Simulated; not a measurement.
**Run report: C3H10Si, single-point calculation**

C3H10Si, computed with RKS r2SCAN-D4/def2-TZVPP.

The geometry comes from this level: PBE0-D4/def2-TZVP.

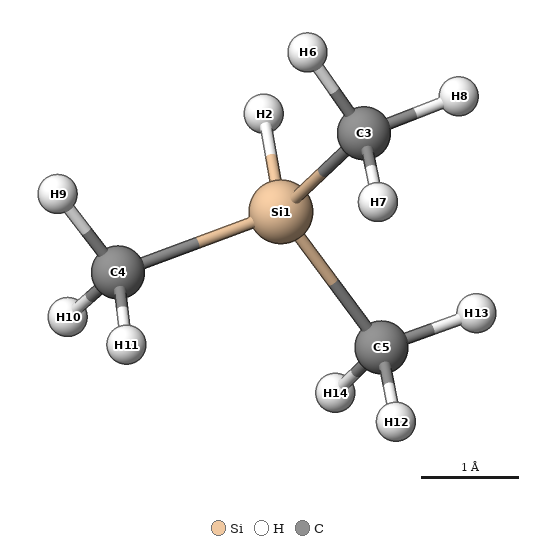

**Figure 1.** The structure as given in the input (ball-and-stick view, seen at a tilt; atoms are numbered from 1 in the order of the input). Bond lengths as drawn: C–H 1.09 Å, C–Si 1.87 Å and H–Si 1.49 Å.

Input
```yaml
crystal:
  periodic: [false, false, false]
  atoms:
    - {symbol: Si, position_ang: [0.397035, -0.351423, 0.117265]}
    - {symbol: H, position_ang: [-0.627991, -1.166218, 0.837847]}
    - {symbol: C, position_ang: [0.685552, 1.231091, 1.077779]}
    - {symbol: C, position_ang: [1.981605, -1.345136, 0.008285]}
    - {symbol: C, position_ang: [-0.247195, 0.037525, -1.598492]}
    - {symbol: H, position_ang: [1.039353, 1.019566, 2.089985]}
    - {symbol: H, position_ang: [1.435872, 1.855000, 0.583985]}
    - {symbol: H, position_ang: [-0.234255, 1.815545, 1.160296]}
    - {symbol: H, position_ang: [2.359758, -1.595045, 1.002758]}
    - {symbol: H, position_ang: [1.824053, -2.280590, -0.534422]}
    - {symbol: H, position_ang: [2.759719, -0.781538, -0.514261]}
    - {symbol: H, position_ang: [0.478668, 0.630625, -2.161930]}
    - {symbol: H, position_ang: [-1.179032, 0.606515, -1.550026]}
    - {symbol: H, position_ang: [-0.442943, -0.877328, -2.163488]}
basis:
  gaussian: {orbitals: def2-TZVPP}
hamiltonian: {xc: r2scan, dispersion: d4}
```

Run on 5 CPU threads, shared host.

Launched with:
```bash
dft run in.yaml --threads 5 --pin off --events-out ev --progress --plain --max-ram 66560MiB --backend cpu
```

Log
```
Functional definition: r2SCAN
  name "r2SCAN"
  cite "Furness, Kaplan, Ning, Perdew & Sun, J. Phys. Chem. Lett. 11, 8208 (2020) doi:10.1021/acs.jpclett.0c02405"
  cite "Furness, Kaplan, Ning, Perdew & Sun, J. Phys. Chem. Lett. 11, 9248 (2020) doi:10.1021/acs.jpclett.0c03077"
  parent r2scan
  parameter k0 = 0.174
  parameter k1 = 0.065
  parameter a1 = 4.9479
  exchange = r2scan_x(k0 = k0, k1 = k1, a1 = a1)
  correlation = r2scan_c
1418 factors; their error is unknown
mean field evaluation 1: about -11133.7599 eV, gradient 8.9e1 eV
mean field evaluation 2: about -11122.0207 eV, gradient 1.0e2 eV
mean field evaluation 4: about -11151.5698 eV, gradient 3.9e0 eV
mean field evaluation 8: about -11151.6153 eV, gradient 5.9e-2 eV
mean field evaluation 16: about -11151.5760 eV, gradient 1.1e-4 eV
mean field -11151.57602010 eV, -409.8128599289 hartree, gradient 1.2e-5 eV, S^2 0.000000; 0 other end points of the search recorded, 0 dependent functions left out
reference -11151.57603363 eV, -409.8128604262 hartree; 21, 21 occupied and 254, 254 virtual orbitals, 1418 factors
Total energy: -11151.64258090 eV, -409.8153059932 hartree
```

Summary

| quantity | value |
| --- | --- |
| outcome | converged |
| total energy | −11151.6426 eV |
| mean-field energy | −11151.5760 eV |
| dispersion energy | −0.0665 eV |
| SCF solution under orbital rotations | stable |
| wall time | 4 s (CPU time 11 s) |
| peak memory | 0.77 GiB |

Hardware: 5 threads of AMD EPYC 7R13. The machine was shared with other jobs. The program was a development build.
